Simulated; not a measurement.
# Cost against accuracy in the optics of NiHO2, part 2 of 2

Settings are changed, step by step, from a base run on NiHO2.

DFT, PBE, plane-wave PAW, default files, scalar-relativistic, independent-particle optical response without local fields.

So far. Step 4 (Uniaxial strain, x -2.0 %): The strongest peak goes from 4.62 to 4.73 eV, at 2.1 times the base run's time.

## 6. Biaxial strain, x -2.0 %, y -2.0 %

Input file input.yaml:

```yaml
crystal:
  lattice:
    - [2.9642268016, 0.0336466883, 0.0]
    - [1.6805520911, 2.442031388, 0.0]
    - [0.0, 0.0, 29.9021835727]
  atoms:
    - { symbol: Ni, position: [0.5983298311, 0.5983298311, 0.2987809925], spin: 1.0 }
    - { symbol: O, position: [-0.0032617795, -0.0032617795, 0.3412533138] }
    - { symbol: O, position: [0.2533533459, 0.2533533459, 0.269419189] }
    - { symbol: H, position: [0.1387928325, 0.1387928325, 0.361748271] }
  periodic: [true, true, false]
magnetization:
  spin_polarized: true
kpoints:
  mp_grid: { grid: [14, 14, 1] }
scf:
  occupations: { method: fermi_dirac, width: 0.1 }
hamiltonian:
  xc: pbe
  pseudopotentials: { kind: paw }
output:
  optics:
    e_range: [0, 10]
    de: 0.05
    sigma: 0.1
    drude_damping: 0.03
    nscf_kmesh: { grid: [26, 26, 1] }
    bands: { spectra_wanted_up_to: 10 }
```

Command:

```bash
$ dft run input.yaml --threads 4 --pin off --max-ram 8192MiB --backend cpu --events-out ev --progress --plain --runs-dir out
```

Numbers of over 12 decimals in the logs are rounded to 6 here.

The log of the run:

```text
[...]
Crystal: 4 atoms, lattice volume = 214.763 Å³
Basis set: ecut = 420 eV, 4155 PW (Γ)
Bands: 20, of which v1, the nominal top of the filled ones, is band 16 counted from 1 (15 counted from 0)
[...]
k-points: 57 of 196 (time reversal used)
[...]
SCF 1 converged in 17 iterations: F = -6988.194013 eV  dr2 = 5.69e-13
[...]
SCF converged after 17 iterations
Magnetization: 0.8144 μB (15.9072 up, 15.0928 down)
[...]
Free energy (F): -6988.194013 eV
[...]
Fermi energy:    -5.344478 eV
[...]
(head of the table of spectra)
# intraband_term = drude
# n_periodic_directions = 2
[...]
# eps1_interband_at_0_completed(xx yy zz) = 3.253879 3.110567 1.700440
# k_sum = mesh_cells
# eps2_relative_error = 0.0007
# drude_weight_relative_error = 0.0057
# eps1_interband_at_0_relative_error = 0.0037
# f_sum_interband_n_eff(xx yy zz) = 8.739097 8.800274 8.365948
# f_sum_interband_n_eff_momentum_only(xx yy zz) = 7.570416 7.418853 7.129435
# fermi_ev = -5.344349
# fermi_mp_grid = 26 26 1
# fermi_mp_shift = 0 0 0
# occupation_method = fermi_dirac
# smearing_width_ev = 1e-1
# drude_damping_ev = 3e-2
[...]
# drude_plasma_energy_ev(xx yy zz) = 0.684227 0.479982 0.000000
# f_sum_intraband_n_eff(xx yy zz) = 0.072920 0.035884 0.000000
# f_sum_n_eff(xx yy zz) = 8.812017 8.836157 8.365948 of n_electrons = 31.000000
```

Elapsed: 3.2 min, on 4 threads of Arm Neoverse V2, shared host; peak memory 3.8 GiB.

This step gave:

```
magnetization             : 0.8144 μB
absolute magnetization    : 0.8481 μB
site moments              : 0.5528, 0.003624, 0.1765, 0.002102 μB
strongest absorbance peak : 4.899 eV
peak absorbance           : 7.563 %
spectra valid up to       : 15.32 eV
electrons in the f-sum    : 8.812
```

The atoms keep their fractional positions in the strained cell; they aren't relaxed.

The absorbance of the free sheet, E ∥ x has structure finer than the step of the table below, so its rows give means over 0.5 eV, whole bins alone (the curve runs from 0.3 to 10 eV). Peaks (eV: height): base run 1.65: 6.14, 2.65: 4.24, 4.60: 7.56, 5.50: 4.53, 6.15: 3.96, 8.10: 3.08; biaxial strain, x -2.0 %, y -2.0 % 1.25: 5.05, 1.70: 6.29, 2.80: 4.61, 4.90: 7.56, 6.45: 4.23, 8.70: 3.25.

The runs together, line E ∥ x. Table of absorbance of the free sheet, E ∥ x by photon energy; means over each step:

```
photon energy (eV)  base run (%)  biaxial strain, x -2.0 %, y -2.0 % (%)
               1.0          3.33                                    3.07
               1.5          5.10                                    4.95
               2.0          5.30                                    5.66
               2.5          3.29                                    3.47
               3.0          1.70                                    2.73
               3.5          1.82                                   0.833
               4.0          4.41                                    3.92
               4.5          5.71                                    4.58
               5.0          3.58                                    5.51
               5.5          3.72                                    3.56
               6.0          3.46                                    3.30
               6.5          2.24                                    3.79
               7.0          1.62                                    1.95
               7.5          1.79                                    1.84
               8.0          2.52                                    1.94
               8.5          2.62                                    2.87
               9.0          2.62                                    2.87
               9.5          2.48                                    2.61
```

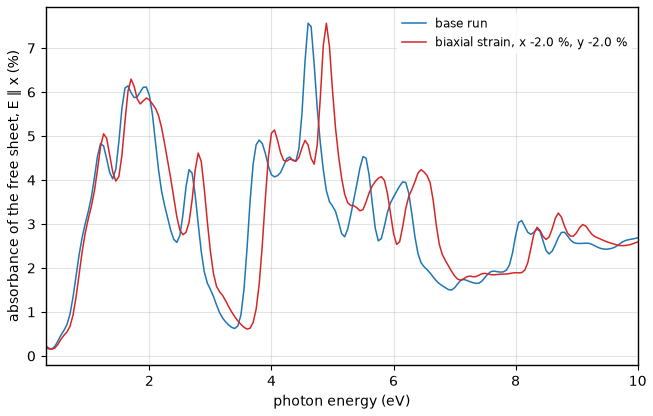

Absorbance of the free sheet, E ∥ x against photon energy.

The strongest peak goes from 4.62 to 4.90 eV, at about the same cost.

## 7. Settings drawn wide

The geometry of step 3 again, with the k-mesh and the functional changed.

A run with unusual but legal settings.

This step: DFT, PBEsol, plane-wave PAW, default files, scalar-relativistic, independent-particle optical response without local fields.

Edit input.yaml of step 6 so:

```diff
@@ -2,4 +2,4 @@
   lattice:
-    - [2.9642268016, 0.0336466883, 0.0]
-    - [1.6805520911, 2.442031388, 0.0]
+    - [3.0247212261, 0.0343333554, 0.0]
+    - [1.7148490725, 2.4918687633, 0.0]
     - [0.0, 0.0, 29.9021835727]
@@ -14,3 +14,3 @@
 kpoints:
-  mp_grid: { grid: [14, 14, 1] }
+  mp_grid: { grid: [7, 7, 1] }
 scf:
@@ -18,3 +18,3 @@
 hamiltonian:
-  xc: pbe
+  xc: pbesol
   pseudopotentials: { kind: paw }
```

The log of the run:

```text
[...]
Crystal: 4 atoms, lattice volume = 223.618 Å³
Basis set: ecut = 420 eV, 4343 PW (Γ)
Bands: 20, of which v1, the nominal top of the filled ones, is band 16 counted from 1 (15 counted from 0)
Symmetry: 2 space group operations
[...]
k-points: 16 of 49 (time reversal used)
[...]
Starting moments: Σ|m| = 1 μB on 1 of 4 sites
[...]
SCF iter   1: F=—  HF=-6941.915093 eV  |F-HF|=—  |Δ(HF+E_count)|=         —  Δρ=3.92e-2 (↑3.92e-2 ↓3.85e-2)  dr2=9.88e0  dr2_m=3.48e-1  M=1.084 μB ∫|m|=1.104 μB  β_m=0.30  ethr=3.10e-3  ⟨swp⟩=10.2  Hψ=4619  notcnv=0
[...]
SCF iter  16: F=-6940.007828 eV  HF=-6940.007828 eV  |F-HF|=4.55e-11  |Δ(HF+E_count)|=  8.82e-11  Δρ=2.93e-8 (↑2.00e-8 ↓2.93e-8)  dr2=3.67e-12  dr2_m=1.36e-13  M=0.739 μB ∫|m|=0.770 μB  ethr=1.00e-12  ⟨swp⟩=6.5  Hψ=3136  notcnv=0
SCF 1 converged in 16 iterations: F = -6940.007828 eV  dr2 = 3.67e-12
[...]
WARN: output.optics: on 12 of the rows wanted, those up to 10.000 eV, the energy-loss function is not bounded in the bands left out, and is left empty along some axis. In full: what the bands over the 40 summed would add to eps1, eps2 and the energy-loss function is held between a lower and an upper bound (12 Lanczos steps). eps1, eps2 and their loss function (loss_summed_bands) are given on every row as the summed b [...]
SCF converged after 16 iterations
Magnetization: 0.7389 μB (15.8695 up, 15.1305 down)
Absolute magnetization: 0.7710 μB (∫|ρ↑−ρ↓|, with the PAW one-centre terms)
[...]
Per-site moments (μB) at R_I (Å): [(0.496101, 0.760935), (0.00218473, 0.403673), (0.171995, 0.760935), (0.0017381, 0.403673)]
Free energy (F): -6940.007828 eV
[...]
Internal energy: -6939.960050 eV  (E = F + TS)
E sigma→0 (E₀):  -6939.983939 eV
Entropy (-TS):   -0.047778 eV (-11.944 meV/atom)
Fermi energy:    -5.512543 eV
[...]
--- Band table (eV; the first three rows and the last of 32) ---
  k-point 0 ↑: bands = [... 12 lower, -7.6037, -6.9805, -6.3211, -5.2429, -4.2727, -2.8550, -1.6172, -0.8131]
  k-point 1 ↑: bands = [... 12 lower, -7.7414, -6.9548, -6.1924, -5.4437, -4.6995, -2.2558, -1.0924, -0.2469]
  k-point 2 ↑: bands = [... 12 lower, -7.5884, -7.0130, -6.5559, -5.6886, -4.9868, -0.8556, 0.4032, 1.2414]
  k-point 15 ↓: bands = [... 12 lower, -7.0239, -6.6888, -6.2758, -5.6253, -4.4453, 1.0165, 3.0032, 3.8648]
  the weakly bound empty levels are not read free of the cell's end (no_gap_told)
```

Elapsed: 3.2 min, on 4 threads; peak memory 4 GiB; 13 min of CPU time.

The run finished with changed settings (kpoints.mp_grid.grid = [7, 7, 1] and hamiltonian.xc = "pbesol"); it serves as a test.

The strongest peak hardly moves (4.621 to 4.625 eV), at about the same cost.

The absorbance of the free sheet, E ∥ x has structure finer than the step of the table below, so its rows give means over 0.5 eV, whole bins alone (the curve runs from 0.3 to 10 eV). Peaks (eV: height): sound run 1.65: 6.14, 2.65: 4.24, 4.60: 7.56, 5.50: 4.53, 6.15: 3.96, 8.10: 3.08; this run 1.10: 4.78, 1.55: 6.47, 2.60: 4.20, 3.75: 4.96, 4.65: 7.38, 5.50: 4.39, 6.10: 4.07.

The runs together, line E ∥ x. The absorbance of the free sheet, E ∥ x by photon energy; means over each step:

```
photon energy (eV)  sound run (%)  this run (%)
               1.0           3.33          4.03
               1.5           5.10          5.40
               2.0           5.30          4.84
               2.5           3.29          3.29
               3.0           1.70          1.28
               3.5           1.82          1.84
               4.0           4.41          4.23
               4.5           5.71          5.55
               5.0           3.58          3.63
               5.5           3.72          3.65
               6.0           3.46          3.62
               6.5           2.24          2.34
               7.0           1.62          1.78
               7.5           1.79          1.93
               8.0           2.52          2.77
               8.5           2.62          2.53
               9.0           2.62          2.63
               9.5           2.48          2.55
```

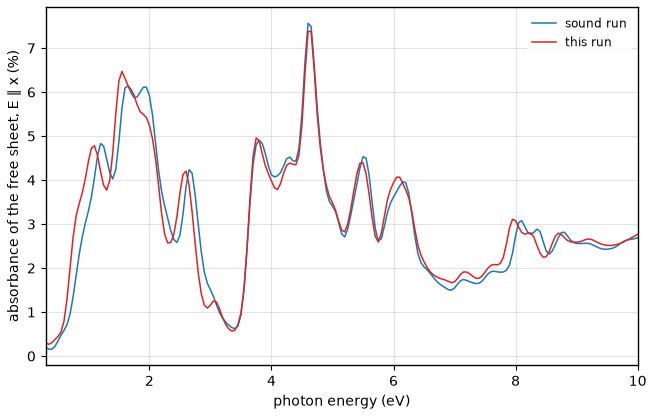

Absorbance of the free sheet, E ∥ x, plotted against photon energy.

## 8. Coarser mesh, 10×10×1

A change of the response mesh tests the sum over the zone.

This step: DFT, PBE, plane-wave PAW, default files, scalar-relativistic, independent-particle optical response without local fields.

Edit input.yaml of step 7 so:

```diff
@@ -14,3 +14,3 @@
 kpoints:
-  mp_grid: { grid: [7, 7, 1] }
+  mp_grid: { grid: [14, 14, 1] }
 scf:
@@ -18,3 +18,3 @@
 hamiltonian:
-  xc: pbesol
+  xc: pbe
   pseudopotentials: { kind: paw }
@@ -26,3 +26,3 @@
     drude_damping: 0.03
-    nscf_kmesh: { grid: [26, 26, 1] }
+    nscf_kmesh: { grid: [10, 10, 1] }
     bands: { spectra_wanted_up_to: 10 }
```

The log of the run:

```text
[...]
Crystal: 4 atoms, lattice volume = 223.618 Å³
Basis set: ecut = 420 eV, 4343 PW (Γ)
Bands: 20, of which v1, the nominal top of the filled ones, is band 16 counted from 1 (15 counted from 0)
[...]
k-points: 57 of 196 (time reversal used)
[...]
SCF 1 converged in 17 iterations: F = -6988.228696 eV  dr2 = 5.18e-13
[...]
SCF converged after 17 iterations
Magnetization: 0.8432 μB (15.9216 up, 15.0784 down)
[...]
Free energy (F): -6988.228696 eV
[...]
Fermi energy:    -5.483134 eV
[...]
(head of the table of spectra)
# intraband_term = drude
# n_periodic_directions = 2
[...]
# eps1_interband_at_0_completed(xx yy zz) = 3.351072 3.215153 1.703597
# k_sum = mesh_cells
# eps2_relative_error = 0.0031
# drude_weight_relative_error = 0.0131
# eps1_interband_at_0_relative_error = 0.0037
# f_sum_interband_n_eff(xx yy zz) = 8.634382 8.697458 8.220070
# f_sum_interband_n_eff_momentum_only(xx yy zz) = 7.539142 7.398083 7.084698
# fermi_ev = -5.483082
# fermi_mp_grid = 10 10 1
# fermi_mp_shift = 0 0 0
# occupation_method = fermi_dirac
# smearing_width_ev = 1e-1
# drude_damping_ev = 3e-2
[...]
# drude_plasma_energy_ev(xx yy zz) = 0.631966 0.448279 0.000000
# f_sum_intraband_n_eff(xx yy zz) = 0.064771 0.032590 0.000000
# f_sum_n_eff(xx yy zz) = 8.699153 8.730049 8.220070 of n_electrons = 31.000000
```

It took 64 s on 4 threads; peak memory 1.5 GiB; 4.2 min of CPU time.

This step gave:

```
magnetization                                       : 0.8432 μB
absolute magnetization                              : 0.8804 μB
site moments                                        : 0.5766, 0.003206, 0.1838, 0.002072 μB
strongest absorbance peak                           : 4.621 eV
peak absorbance                                     : 7.651 %
spectra valid up to                                 : 15.14 eV
program's estimate of the k-sum error in Im epsilon : 0.31 %
electrons in the f-sum                              : 8.699
```

The absorbance of the free sheet, E ∥ x has structure finer than the step of the table below, so its rows give means over 0.5 eV, whole bins alone (the curve runs from 0.3 to 10 eV). Peaks (eV: height): base run 1.65: 6.14, 2.65: 4.24, 4.60: 7.56, 5.50: 4.53, 6.15: 3.96, 8.10: 3.08; coarser mesh, 10×10×1 1.65: 6.14, 2.65: 4.24, 4.60: 7.57, 5.50: 4.53, 6.15: 3.96, 8.10: 3.08.

The runs together, line E ∥ x. The absorbance of the free sheet, E ∥ x by photon energy; means over each step:

```
photon energy (eV)  base run (%)  coarser mesh, 10×10×1 (%)
               1.0          3.33                       3.32
               1.5          5.10                       5.09
               2.0          5.30                       5.30
               2.5          3.29                       3.29
               3.0          1.70                       1.70
               3.5          1.82                       1.82
               4.0          4.41                       4.41
               4.5          5.71                       5.71
               5.0          3.58                       3.58
               5.5          3.72                       3.73
               6.0          3.46                       3.46
               6.5          2.24                       2.24
               7.0          1.62                       1.62
               7.5          1.79                       1.79
               8.0          2.52                       2.52
               8.5          2.62                       2.62
               9.0          2.62                       2.62
               9.5          2.48                       2.48
```

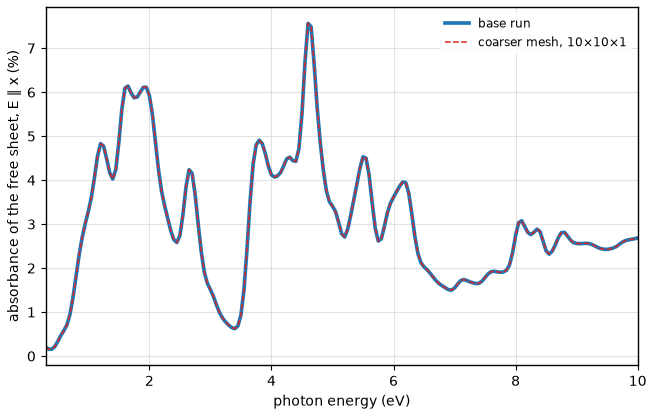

Absorbance of the free sheet, E ∥ x, plotted against photon energy.

The strongest peak stays at 4.62 eV, in 32 % of the base run's time.

## 9. The ladder

Missteps, static runs and runs along another axis are left out of this table.

Times are for 4 threads of Arm Neoverse V2, shared host. Results by setting:

```
no.                                 run  strongest absorbance peak (eV)     time  memory (GiB)
  1                            spectrum                           4.621  3.3 min           4.0
  2           uniaxial strain, x -2.0 %                           4.730  6.9 min           6.9
  3  biaxial strain, x -2.0 %, y -2.0 %                           4.899  3.2 min           3.8
  4               coarser mesh, 10×10×1                           4.621     64 s           1.5
```

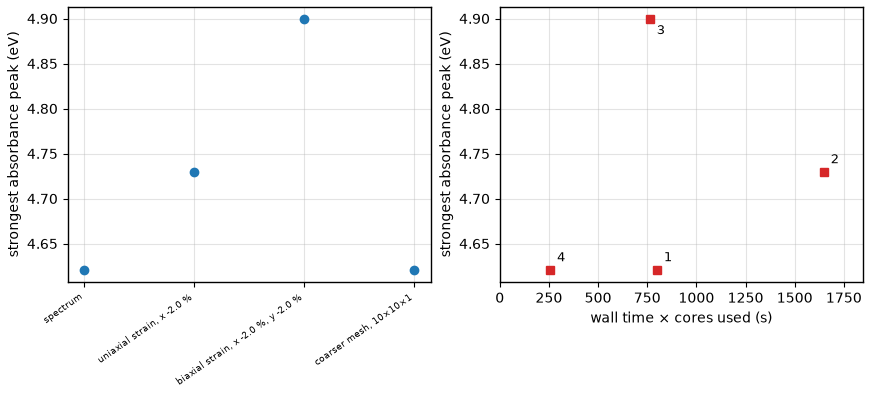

The series as plots; the last panel sets the first result against cost, with the runs numbered as in the table.

## 10. Results

```json
{
  "strongest absorbance peak": "4.62 eV",
  "peak absorbance": "7.65 %"
}
```

**Reading.** In the base run the highest peak of the absorbance, the carriers’ rise at the lowest energies apart, is 7.6 % of normally incident light, at 4.62 eV (E ∥ x, up to 10 eV). The carriers' damping of 0.03 eV is typed, not computed; it shapes the response at the lowest energies. The magnetic state comes from one start and need not be the lowest. In the base run the cell is 29.9 Å high, and the in-plane polarisability is (ε − 1) times that height over 4π; a run in another cell uses its own height. Bands touch or overlap by little at this level, so the carriers are few and their weight hangs on smearing, mesh and functional. The Fermi-Dirac width of 0.1 eV acts as an electron temperature of 1200 K in the carriers' term.

[Logs are printed without paths, hosts, clocks, repeated set-up lines and the standing remarks that a program may print on its own settings, such as how far it seeks lower states.]

[Hosts, paths, dates, database ids (printed as entryN), source tags and the programs' standing remarks are cut or masked in the printed files.]
